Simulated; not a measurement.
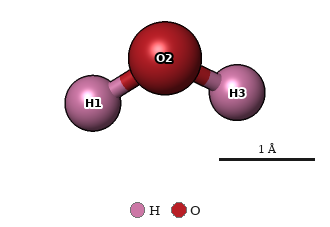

The starting structure (ball-and-stick view, seen at an oblique angle; atoms are numbered from 1 in the order of the input). Bond lengths as drawn: H–O 0.96 Å.

**H2O: geometry relaxation**

H2O, computed with RKS PBE0-D4/def2-TZVP.

Figures and captions count atoms from 1; the log counts them from 0 in places.

## The program's output
```
Functional definition: PBE0
  name "PBE0"
  cite "Adamo & Barone, J. Chem. Phys. 110, 6158 (1999) doi:10.1063/1.478522"
  cite "Perdew, Burke & Ernzerhof, Phys. Rev. Lett. 77, 3865 (1996) doi:10.1103/PhysRevLett.77.3865"
  parent pbe
  parameter a = 0.25
  parameter kappa = 0.804
  parameter beta = 0.06672455060314922
  exchange = (1 - a)*pbe_x(kappa = kappa, mu = beta*pi^2/3) + a*exact_x
  correlation = pbe_c(beta = beta)
239 factors; their error is unknown
mean field evaluation 1: about -2074.4213 eV, gradient 5.0e1 eV
mean field evaluation 2: about -2069.6225 eV, gradient 7.2e1 eV
mean field evaluation 4: about -2078.3293 eV, gradient 1.6e-1 eV
mean field evaluation 8: about -2078.3329 eV, gradient 2.6e-1 eV
mean field -2078.33297850 eV, -76.3773282152 hartree, gradient 1.2e-5 eV, S^2 0.000000; 0 other end points of the search recorded, 0 dependent functions left out
the calculation of the forces begins
reference -2078.33299251 eV, -76.3773287300 hartree; 5, 5 occupied and 38, 38 virtual orbitals, 239 factors
relax step   1: F+E_penalty+E_count = -2078.33723460 eV  Δ(F+E_penalty+E_count) = +0.000e0 eV  max|allowed force component| = 4.903e-2 eV/Å  Δτ_max = 0.0000 Å  (23 SCF iters, accepted)
these checks for a lower state are left out or cut short: starts, cluster_reference, orbital_swaps, neighbouring_geometries, increment
239 factors; their error is unknown
mean field evaluation 16: about -2078.3294 eV, gradient 2.7e-1 eV
mean field -2078.33305991 eV, -76.3773312069 hartree, gradient 1.2e-5 eV, S^2 0.000000; 0 other end points of the search recorded, 0 dependent functions left out
the calculation of the forces begins
reference -2078.33307391 eV, -76.3773317214 hartree; 5, 5 occupied and 38, 38 virtual orbitals, 239 factors
relax step   2: F+E_penalty+E_count = -2078.33731487 eV  Δ(F+E_penalty+E_count) = -8.027e-5 eV  max|allowed force component| = 1.245e-2 eV/Å  Δτ_max = 0.0013 Å  (27 SCF iters, accepted)
these checks for a lower state are left out or cut short: starts, cluster_reference, orbital_swaps, neighbouring_geometries, increment
239 factors; their error is unknown
mean field -2078.33307634 eV, -76.3773318107 hartree, gradient 1.2e-5 eV, S^2 0.000000; 0 other end points of the search recorded, 0 dependent functions left out
the calculation of the forces begins
reference -2078.33309034 eV, -76.3773323252 hartree; 5, 5 occupied and 38, 38 virtual orbitals, 239 factors
relax step   3: F+E_penalty+E_count = -2078.33733170 eV  Δ(F+E_penalty+E_count) = -1.682e-5 eV  max|allowed force component| = 8.054e-3 eV/Å  Δτ_max = 0.0008 Å  (26 SCF iters, accepted)
these checks for a lower state are left out or cut short: starts, cluster_reference, orbital_swaps, neighbouring_geometries, increment
239 factors; their error is unknown
mean field evaluation 32: about -2078.3294 eV, gradient 2.5e-1 eV
mean field -2078.33307686 eV, -76.3773318298 hartree, gradient 1.2e-5 eV, S^2 0.000000; 0 other end points of the search recorded, 0 dependent functions left out
the calculation of the forces begins
reference -2078.33309086 eV, -76.3773323444 hartree; 5, 5 occupied and 38, 38 virtual orbitals, 239 factors
relax step   4: F+E_penalty+E_count = -2078.33733262 eV  Δ(F+E_penalty+E_count) = -9.185e-7 eV  max|allowed force component| = 1.181e-3 eV/Å  Δτ_max = 0.0002 Å  (27 SCF iters, accepted)
```

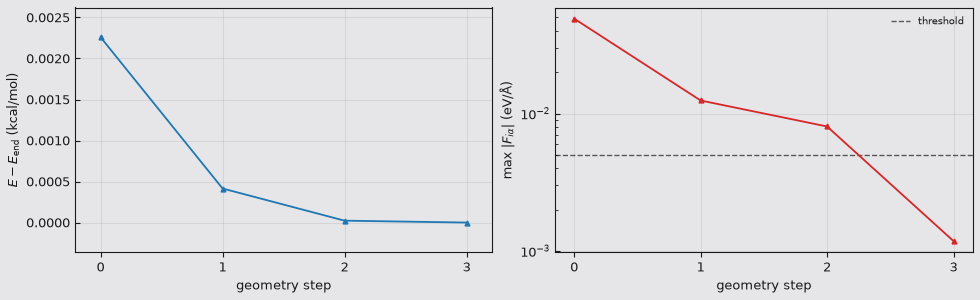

Progress of the relaxation, step by step (the first geometry is step 0 here and step 1 in the log). The energy falls by next to nothing (0.0 kcal/mol) in 3 geometry steps. Largest force component: 0.049 eV/Å at the start, 0.0012 eV/Å at the end. No atom moves by more than 0.005 Å after the best rigid fit.

```
239 factors; their error is unknown
mean field -2078.33307686 eV, -76.3773318298 hartree, gradient 1.2e-5 eV, S^2 0.000000; 1 other end points of the search recorded, 0 dependent functions left out
the calculation of the forces begins
reference -2078.33309086 eV, -76.3773323444 hartree; 5, 5 occupied and 38, 38 virtual orbitals, 239 factors
Total energy: -2078.33734662 eV, -76.3774887407 hartree
Atom 0 at     1.116592     2.299424     0.863822 Å, force     0.000567     0.000581    -0.000311 eV/Å
Atom 1 at     0.419991     1.739416     1.212965 Å, force     0.000057    -0.001181     0.000236 eV/Å
Atom 2 at    -0.332187     2.322951     1.333254 Å, force    -0.000625     0.000600     0.000075 eV/Å
Dipole moment:    -0.020495     0.421665    -0.084386 e Å
```

## Trajectory as extended XYZ (Å, eV, eV/Å), 4 frames, from step=1 to step=4
```
3
Properties=species:S:1:pos:R:3:forces:R:3 step=1 energy=-2078.33723
H     1.1186    2.2989    0.8633   -0.0484  -0.0053   0.0170
O     0.4199    1.7405    1.2128   -0.0006   0.0122  -0.0024
H    -0.3342    2.3225    1.3340    0.0490  -0.0069  -0.0146
3
Properties=species:S:1:pos:R:3:forces:R:3 step=2 energy=-2078.33732
H     1.1174    2.2991    0.8636   -0.0124   0.0064   0.0027
O     0.4200    1.7401    1.2128    0.0006  -0.0124   0.0025
H    -0.3330    2.3226    1.3336    0.0118   0.0060  -0.0052
3
Properties=species:S:1:pos:R:3:forces:R:3 step=3 energy=-2078.33733
H     1.1167    2.2993    0.8638    0.0015   0.0040  -0.0014
O     0.4200    1.7396    1.2129    0.0004  -0.0081   0.0016
H    -0.3323    2.3229    1.3333   -0.0019   0.0041  -0.0002
3
Properties=species:S:1:pos:R:3:forces:R:3 step=4 energy=-2078.33733
H     1.1166    2.2994    0.8638    0.0006   0.0006  -0.0003
O     0.4200    1.7394    1.2130    0.0001  -0.0012   0.0002
H    -0.3322    2.3230    1.3333   -0.0006   0.0006   0.0001
```

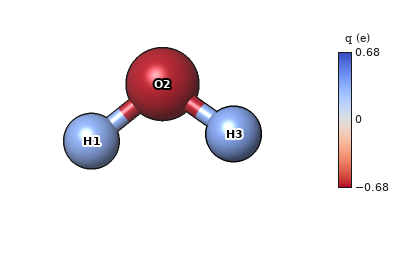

Mulliken charges, as the colour of each atom (ball-and-stick view, seen at a tilt; atoms are numbered from 1 in the order of the input; Mulliken charges depend strongly on the basis). By element: H +0.32 and O −0.65 e.

The run was set up as follows.

## Input
```yaml
crystal:
  periodic: [false, false, false]
  atoms:
    - {symbol: H, position_ang: [1.118631, 2.298864, 0.863275]}
    - {symbol: O, position_ang: [0.419940, 1.740470, 1.212754]}
    - {symbol: H, position_ang: [-0.334175, 2.322457, 1.334012]}
basis:
  gaussian: {orbitals: def2-TZVP}
hamiltonian: {xc: pbe0, dispersion: d4}
relax: {f_tol: 0.005, max_steps: 200}
```

Launch command:
```bash
dft run in.yaml --threads 4 --pin off --events-out ev --progress --plain --max-ram 9574MiB
```

## Results in brief

```tsv
quantity	value
outcome	converged
total energy	−2078.3373 eV
mean-field energy	−2078.3331 eV
dispersion energy	−0.0043 eV
SCF solution under orbital rotations	stable
largest force (length of the vector) at the end	0.001 eV/Å
dipole moment	2.07 D
hardware	4 threads of Intel Xeon @ 2.50GHz, 180 GiB of memory available, shared host
wall time	1.8 s (CPU time 3.9 s)
peak memory	0.52 GiB
```
